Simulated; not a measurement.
# Cl_N (−1) in a 72-atom cell of GaN (P6_3mc), part 2 of 2

How does the lattice of GaN (P6_3mc) respond to Cl_N at charge −1, and which states lie at the filling edge? The model is a cell of 72 host atoms with 1 N taken out and 1 Cl put in.

Plane-wave PAW DFT, r2SCAN; relaxation and single points of a defect supercell at fixed charge in a uniform background.

So far: Set-up; Relaxation, r2SCAN.

**2. Relaxation, r2SCAN (continued)**

Level of this step: plane-wave PAW DFT, r2SCAN; relaxation of all atoms of a defect supercell at fixed charge in a uniform background; PAW set soft_1.

The steps of the relaxation:

```
step  energy less that of the first step (eV)  largest force component (eV/Å)
   1                                   0.0000                         10.4604
   2                                  -5.1807                          4.2778
   3                                  -7.1812                          1.5288
   4                                  -7.5705                          0.3668
   5                                  -7.6880                          0.3327
   6                                  -7.7422                          0.3425
   7                                  -7.7804                          0.2951
   8                                  -7.8362                          0.3644
   9                                  -7.9176                          0.7033
  10                                  -8.3137                          0.5214
  11                                  -8.3908                          0.7704
  12                                  -8.4653                          0.1688
  13                                  -8.4753                          0.0999
  14                                  -8.4784                          0.0370
  15                                  -8.4770                          0.1014
  16                                  -8.4791                          0.0139
```

Relaxation step 15 was tried and not accepted.

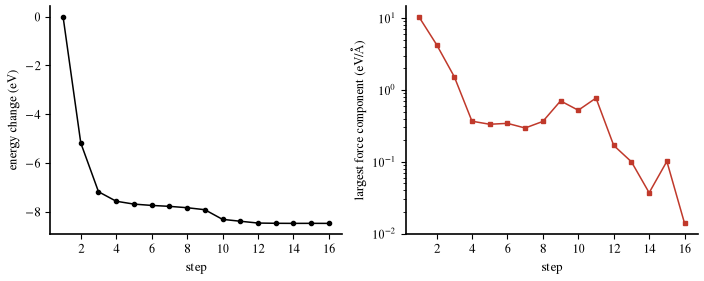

Energy and largest force along the relaxation.

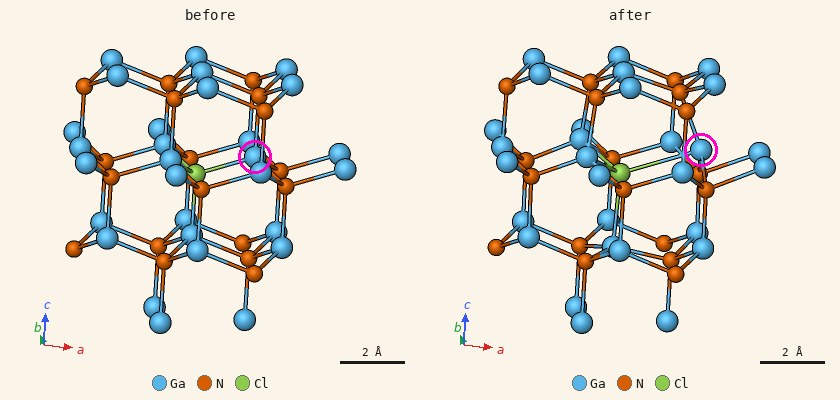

Before and after: the atoms that start within 5 Å of the centre. Ga58, which moves most, is ringed if it is among them.

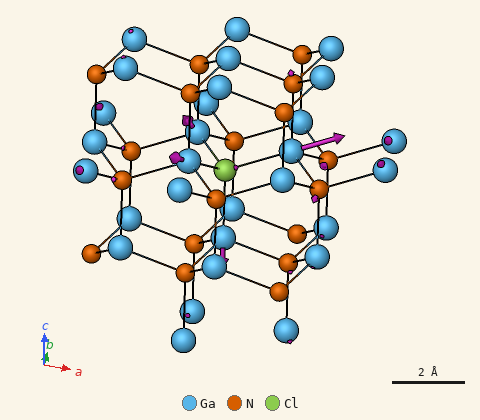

Displacements in the relaxation from the typed sites near the centre, exaggerated, the mean shift taken out; the longest in the cell stands for 0.80 Å.

The atoms that moved most (Å, from the sites as typed, ahead of the random displacement, the mean shift of all atoms taken out):

```
atom      dx      dy      dz  length
Ga58   0.648   0.382   0.261   0.796
Ga26  -0.034  -0.367   0.125   0.390
Ga33  -0.001  -0.003  -0.386   0.386
Ga34  -0.317   0.152   0.117   0.370
Ga18   0.024  -0.167   0.046   0.175
 N19   0.125   0.049  -0.101   0.168
 N67  -0.108   0.057  -0.115   0.168
 N59   0.011  -0.108  -0.109   0.154
```

The largest force component ends at 0.0139 eV/Å, within the tolerance of 0.02 eV/Å. The energy fell by 8.48 eV, counted from the randomly displaced start.

Neighbours of Cl35 at the end:

```
atom  distance (Å)
Ga34         2.352
Ga26         2.361
Ga33         2.367
Ga58         2.656
 N67         3.119
 N59         3.127
 N27         3.187
 N64         3.192
 N43         3.205
Ga37         3.215
 N32         3.220
 N60         3.225
 N40         3.227
```

**3. Single point on the relaxed structure**

Defect states can disperse in a cell of this size, so the energy is taken again at a 2×2×2 shifted mesh, on the relaxed structure. This run also reports how far each state near the gap is spread, and the spin density at the nuclei.

The sampling is now a 2×2×2 shifted mesh.

Input file qm1_M1.point/input.yaml:

```yaml
crystal:
  checkpoint: "../qm1_M1.relax.run"
  host: checkpoint
total_charge: -1
basis:
  ecutwfc: 500
  xc_grid: 2
hamiltonian:
  xc: r2scan
  pseudopotentials: { kind: paw, paw: { folder: soft_1 } }
kpoints:
  mp_grid: { grid: [2, 2, 2], shift: [0.5, 0.5, 0.5] }
magnetization:
  spin_polarized: true
  initial_magnetization: 1
  spin_locking: { lock_magnetization: hard }
scf:
  occupations: { method: fermi_dirac, width: 0.01 }
  max_iter: 60
output:
  forces: true
  eigenvalues: true
  charged_corrections:
    epsilon: [5.83, 5.83, 6.02]
    static_epsilon: [10.1, 10.1, 11.19]
    defect_position: [0.555556, 0.444444, 0.437947]
  eigenstates: { localisation: true }
  populations: true
  efg: {}
checkpoint:
  read: "../qm1_M1.relax.run"
  write: "../qm1_M1.point.run"
  compress: false
  write_wavefunctions: false
  write_every: 100000
```

Launch:

```sh
$ dft run input.yaml --threads 4 --pin off --max-ram 15073MiB --backend cpu --events-out ev --progress --plain --runs-dir out
```

Numbers of over 12 decimals in the logs are rounded to 6 here.

The program printed:

```text
[...]
crystal.checkpoint: the structure is that of <dir>, a `relax` run, at its step 16: its result, under r2scan at a charge of -1 e; 72 atoms read, 0 with a starting moment; crystal.structure_sha256 for this input is
[...]
Crystal: 72 atoms, lattice volume = 818.845 Å³
Basis set: ecut = 500 eV, 20899 PW (Γ), exchange–correlation on 144×144×160 points (8 copies of the dense FFT grid, shifted against one another)
Bands: 398, of which v1, the nominal top of the filled ones, is band 326 counted from 1 (325 counted from 0)
Symmetry: 1 space group operations
[...]
k-points: 4 of 8 (time reversal used)
[...]
Stability of the state it starts from, as read at its close in the collinear treatment: not read, because the mixer in use, unlike msr1, does not test its closes by its own steps (another_mixer); its run was given moments
Starting moments: Σ|m| = 1 μB on 72 of 72 sites; this step starts from the density that it was given
[...]
SCF iter  11: F=-151029.796989 eV  HF=-151029.796989 eV  |F-HF|=4.95e-9  |Δ(HF+E_count)|=   6.20e-9  Δρ=8.79e-7 (↑8.79e-7 ↓8.28e-7)  dr2=1.31e-8  dr2_τ=9.13e-11  dr2_m=5.99e-10  M=1.000 μB ∫|m|=1.087 μB  ethr=1.15e-11  ⟨swp⟩=3.0  Hψ=8307  notcnv=0
SCF 1 converged in 11 iterations: F = -151029.796989 eV  dr2 = 1.31e-8
[...]
this state was not tested for a lower state beside it, because the mixer in use, unlike msr1, does not test its closes by its own steps (another_mixer; see scf.mixing.algorithm and scf.lower_state_search)
SCF converged after 11 iterations
Magnetization: 1.0000 μB (326.0000 up, 325.0000 down)
Absolute magnetization: 1.0543 μB (∫|ρ↑−ρ↓|, with the PAW one-centre terms)
[...]
Per-site moments (μB) at R_I (Å): [(0.0031044, 0.799155), (0.00324811, 0.799859), (0.019952, 0.774641), [... 69 left out ...]
Free energy (F): -151029.796989 eV
[...]
Internal energy: -151029.796989 eV  (E = F + TS)
E sigma→0 (E₀):  -151029.796989 eV
Fermi energy:    13.281622 (↑ 13.760540, ↓ 12.824536) eV
[...]
--- Forces (eV/Å), atoms counted from 1 ---
  atom   1  Ga    -0.01442936     0.00164946    -0.02560476
  atom   2  Ga    -0.00995917    -0.00296284     0.02520886
  [... 23 atoms left out ...]
  atom  26  Ga     0.02087686     0.05050827    -0.00686497
  atom  27  N     -0.02671687    -0.01502004    -0.00252645
  [... 5 atoms left out ...]
  atom  33  Ga    -0.02919004     0.01962897    -0.03095195
  atom  34  Ga     0.02067031     0.00859564     0.00443819
  atom  35  Cl    -0.03057014    -0.03322871    -0.00004829
  atom  36  N      0.00719926    -0.00673849     0.00283549
  [... 6 atoms left out ...]
  atom  43  N     -0.02935853    -0.02903886     0.01277932
  [... 14 atoms left out ...]
  atom  58  Ga    -0.15402852    -0.12329831    -0.04429156
  atom  59  N     -0.03903120     0.10112595     0.12396434
  [... 7 atoms left out ...]
  atom  67  N      0.13934562    -0.03081668     0.11749426
  [... 5 atoms left out ...]
  max |Σ_I F_I| component: 9.06e-4 eV/Å
--- PAW observables at the nuclei: V_zz in 10²¹ V/m², potentials from the cell's mean, atoms counted from 1 ---
  [... 50 lines on atoms farther from the defect left out ...]
  atom  26  Ga V_zz =   +20.257999   η = 0.1359   by run symmetry: allowed
            electrostatic potential = -4134.750769 V   contact ρ = 191353.487354 e/Å³   contact ρ_s (e/Å³): all electrons +1.484790, valence +1.463405
  atom  27  N  V_zz =    +1.439681   η = 0.7981   by run symmetry: allowed
[...]
atom  33  Ga V_zz =   +20.664975   η = 0.0454   by run symmetry: allowed
[...]
atom  34  Ga V_zz =   +20.227695   η = 0.1336   by run symmetry: allowed
[...]
atom  35  Cl V_zz =    -4.583551   η = 0.2066   by run symmetry: allowed
[...]
atom  36  N  V_zz =    +1.035708   η = 0.2741   by run symmetry: allowed
[...]
atom  43  N  V_zz =    +1.395823   η = 0.9158   by run symmetry: allowed
[...]
atom  58  Ga V_zz =    -3.134694   η = 0.3486   by run symmetry: allowed
[...]
atom  59  N  V_zz =    -1.468579   η = 0.6133   by run symmetry: allowed
[...]
atom  67  N  V_zz =    -1.519369   η = 0.6982   by run symmetry: allowed
[...]
F Makov-Payne    = n/a  (the rows are of the electrons' constant alone; dft place-levels tells what screens the charge)
[...]
--- Band table (eV; the first three rows and the last of 8) ---
[...]
[... further k-points left out ...]
--- Löwdin populations: 72 sites ---
  site symbol       q [e]    m [muB]
     0     Ga     12.1639     0.0133
     1     Ga     12.1601     0.0134
  [... 23 atoms left out ...]
    25     Ga     12.2117     0.0239
    26      N      5.8305     0.0168
  [... 5 atoms left out ...]
    32     Ga     12.2000     0.0149
    33     Ga     12.2053     0.0162
    34     Cl      6.9728     0.0040
    35      N      5.8316     0.0172
  [... 6 atoms left out ...]
    42      N      5.8302     0.0123
  [... 14 atoms left out ...]
    57     Ga     12.5332     0.0543
    58      N      5.8449     0.0184
  [... 7 atoms left out ...]
    66      N      5.8472     0.0192
  [... 5 atoms left out ...]
  spilling = 0.001860 (of n_electrons = 651.000000)
```

Run time: 3.2 min. Hardware: 4 threads of Intel Xeon 6975P-C (Granite Rapids), shared host; peak memory 8.1 GiB; 12 min of CPU time.

Under r2SCAN at a 2×2×2 shifted mesh the largest force component on this structure is 0.17 eV/Å, so it isn't at rest in these settings.

States next to the filling edge at the first k-point, on the run's own zero (eigenstates.tsv). The participation number counts the atoms that a state is spread over, of 72; bands count from 0.

```
spin  band  energy (eV)  occupation  participation  largest share on  share
down   319        8.979        1.00           41.3               N67   0.05
down   320        9.043        1.00           40.3               N52   0.05
down   321        9.118        1.00           31.2               N67   0.09
down   322        9.294        1.00           41.6               N67   0.05
down   323        9.344        1.00           34.9               N59   0.08
down   324       12.555        1.00           11.5              Ga58   0.22
down   325       13.543        0.00           64.5              Ga26   0.03
down   326       14.189        0.00           58.7              Ga34   0.04
down   327       14.260        0.00           61.9              Ga26   0.04
down   328       14.400        0.00           61.6              Cl35   0.04
down   329       14.553        0.00           59.6              Ga33   0.04
  up   320        9.020        1.00           40.4               N56   0.05
  up   321        9.094        1.00           31.1               N59   0.09
  up   322        9.270        1.00           41.6               N67   0.05
  up   323        9.321        1.00           34.8               N59   0.08
  up   324       12.415        1.00           11.1              Ga58   0.22
  up   325       13.470        1.00           63.0              Ga26   0.03
  up   326       14.125        0.00           57.4              Ga26   0.04
  up   327       14.199        0.00           62.0              Ga26   0.04
  up   328       14.359        0.00           61.3              Cl35   0.04
  up   329       14.510        0.00           58.9              Ga33   0.04
  up   330       14.645        0.00           63.7              Ga34   0.03
```

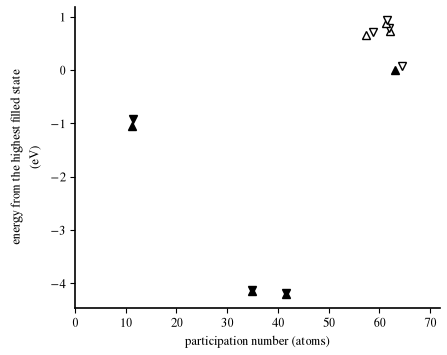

States next to the filling edge at the first k-point: energy against spread. Filled marks are occupied, open marks empty; triangles up and down are the spins.

Löwdin populations of the atoms near the centre, and their excess over far atoms of the same element, which can also hold differences between inequivalent host sites (the log counts sites from 0):

```
atom  distance from the centre (Å)  electrons  excess
Cl35                          0.09      6.973       -
Ga34                          2.31     12.205   0.027
Ga33                          2.34     12.200   0.021
Ga26                          2.34     12.212   0.033
Ga58                          2.74     12.533   0.355
 N67                          3.18      5.847   0.015
 N43                          3.19      5.830  -0.002
 N27                          3.20      5.830  -0.001
```

The atoms' spheres hold 0.55 of the 1 μB, none over 0.02 μB.

Isotropic hyperfine couplings from the contact spin densities (Fermi contact term with core polarisation, no dipolar part), the largest:

```
atom  isotope  distance from the centre (Å)  contact spin density (e/Å³)  A (MHz)
Ga26     69Ga                          2.34                         1.48    236.7
Ga25     69Ga                          3.76                         1.07    170.8
Ga34     69Ga                          2.31                         1.07    170.6
 Ga1     69Ga                          3.76                         1.06    169.2
Ga33     69Ga                          2.34                         1.02    162.9
 Ga2     69Ga                          3.76                         1.02    162.6
 Ga9     69Ga                          3.75                        0.932    148.7
Ga41     69Ga                          3.75                        0.890    141.8
Ga45     69Ga                          4.55                        0.879    140.2
Ga29     69Ga                          4.55                        0.831    132.4
```

From the caveats of place-levels on the r2SCAN run of this state at a 2×2×2 shifted mesh, each cut to its opening words:

- charge −1 (1 μB): it parts from the run at its places by a charge that spreads by about 3.3 Å along one vector (1.4 Å or more is wide), by its potential at epsilon [5.83, 5.83, [...]
- charge −1 (1 μB): a band-filling correction moves a carrier to the host's band edge, which changes its energy by -1.535 eV
- charge −1 (1 μB): its moments are held at its close (magnetization.spin_locking), by a field of 0.188 eV a Bohr magneton, and its energy and levels are of the state that this [...]
- charge −1 (1 μB): flagged: stability check not made

**4. Summary of results**

```json
{
 "charge": "−1",
 "total moment": "1.00 μB, locked in the input",
 "energy gained in the first finished relaxation of this state as set up": "8.48 eV, from the randomly displaced start",
 "largest displacement from the ideal sites": "0.80 Å",
 "neighbours of Cl35": "Ga 2.35, Ga 2.36, Ga 2.37, Ga 2.66, N 3.12, N 3.13 Å",
 "move of Cl35 off its site": "0.09 Å",
 "states at the filling edge": "highest filled above lowest empty"
}
```

**Reading.** At charge −1 the cell relaxes by 8.48 eV from its start (a figure that depends in part on that start) in its first finished relaxation; after the last one (r2SCAN) atoms stand up to 0.80 Å from the ideal sites. place-levels (r2SCAN) holds charge −1 at 1 μB, and puts (0/−1) at 3.58 eV (with band filling) above the valence top, with a gap of 2.35 eV. The energy fell by 8.479 eV from the randomly displaced start; against the sites as typed, Ga58 ends farthest off, by 0.80 Å, once the mean shift is taken out. Against a neutral run at the same places, place-levels reads the difference in charge as wide (3.32 Å where it is widest against the cell, wide from 1.43 Å); the carrier so read can be that of either run. Under r2SCAN at a 2×2×2 shifted mesh, the highest filled level lies above the lowest empty one, over k-points or spin channels, under a smearing of 0.01 eV. Under r2SCAN at a 2×2×2 shifted mesh, the place-levels run that reads this state adds a band-filling term of -1.54 eV, which it does where it finds carriers beyond a band edge of the host. Under r2SCAN the spin or a carrier reads as spread out; as far as it is, those hyperfine couplings shrink as the cell grows and aren't those of a centre alone. Limits: r2SCAN makes the gap too small and tends to spread out bound carriers; force components of up to 0.17 eV/Å remain in a run at the final settings.

[Logs are printed without paths, hosts, clocks, repeated set-up lines and the standing remarks that a program may print on its own settings, such as how far it seeks lower states.]

[Hosts, paths, dates, database ids (printed as entryN), source tags and the programs' standing remarks are cut or masked in the printed files.]

[A defect's name tells the site on which it was built; relaxed atoms can leave that site.]

[For some hosts the program warned that the k-mesh of the response run may be too coarse for force constants and the static dielectric constant; such warnings are not shown here.]
